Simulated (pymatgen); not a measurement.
# Replacing Cl by F in KFeCl₃: what the powder lines tell

KFeCl₃, orthorhombic, space group Pnma (No. 62), a = 8.712 Å, b = 3.845 Å and c = 14.150 Å. Kinematic patterns for Cu Kα radiation (1.5418 Å), with 10 %, 20 % and 40 % of the Cl atoms replaced at random by F. Each pattern is scaled to its strongest line.

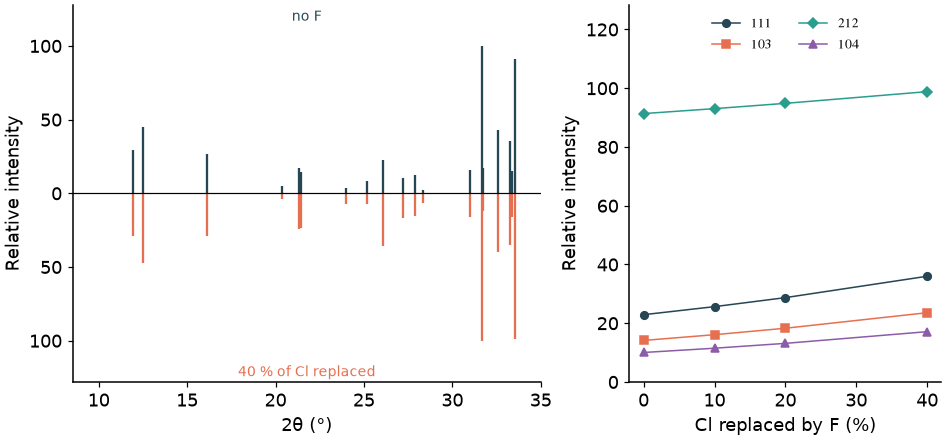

(111) at 26.10° changes most, from 23 % of the strongest line to 36 %. F has 9 electrons, Cl 17, so the site scatters X-rays less strongly, and lines in which it adds to or cancels the other atoms grow or fade. The cell was kept fixed, so the lines stay where they are; in a real solid solution the lattice constants would change too and shift them.

Unless a measurement is named, the values are calculated.

What the underlying runs cost (pymatgen, X-ray powder pattern, KFeCl3): 4 runs, 2.6 to 2.8 s each, on 1 thread of Arm Neoverse N1, shared host.
